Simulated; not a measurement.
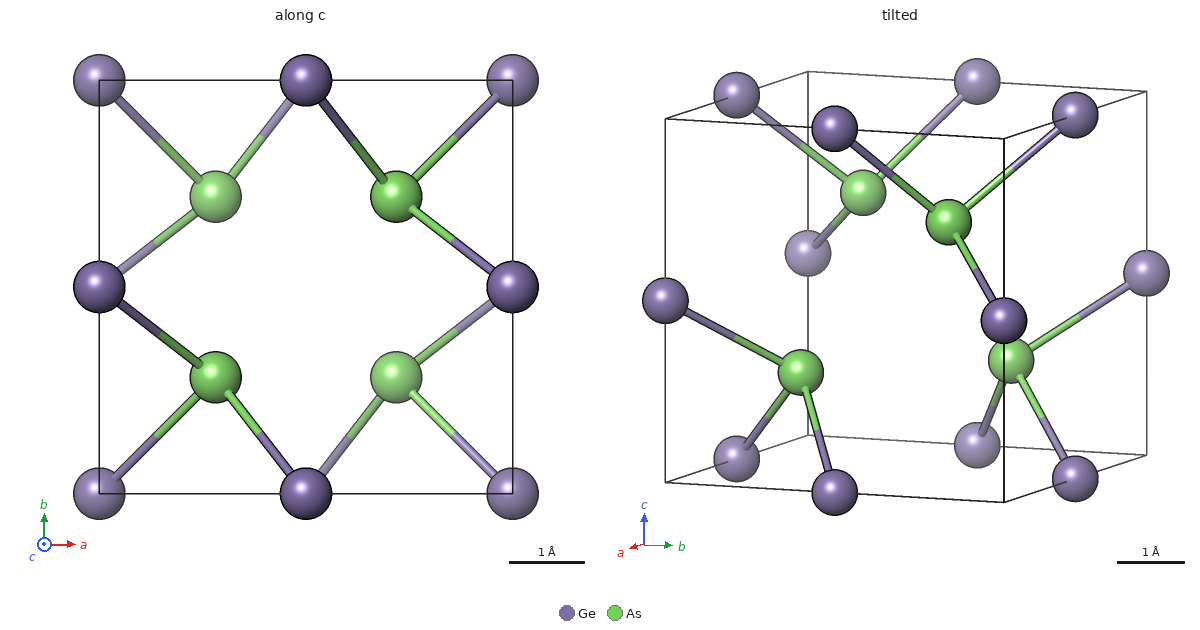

Shown here is a ball-and-stick view of the crystal, taken along the c axis and slightly off an axis. The edges of the conventional unit cell are marked.

Ge3As4, space group P-43m (No. 215), a = 5.52 Å, b = 5.52 Å, c = 5.52 Å, α = 90.00°, β = 90.00°, γ = 90.00°.

The calculation used DFT r2SCAN, scalar-relativistic, plane waves, PAW, with a kinetic-energy cutoff of 500 eV, an 8×8×8 grid in reciprocal space, Gaussian smearing of 0.01 eV, no spin polarisation.

Question: Metal or not?

Answer: A semiconductor at this level, with a gap of 0.39 eV on the k-mesh (the true edges may lie between mesh points, so the gap can be somewhat smaller).

The structure comes from a structure listed in the Materials Project. Earlier steps of the study, as a rule a relaxation of our own, may have changed the cell and positions, so they can lie some per cent off the listed ones. It was run through an electronic-structure code as a DFT input.

Timing: the run behind this (7 atoms in its input, 2 SCF iterations) took 47 s of wall time on one thread of Intel Xeon 6975P-C (Granite Rapids), with a peak memory of 0.87 GiB. The host was shared with other jobs. The program was a development build.
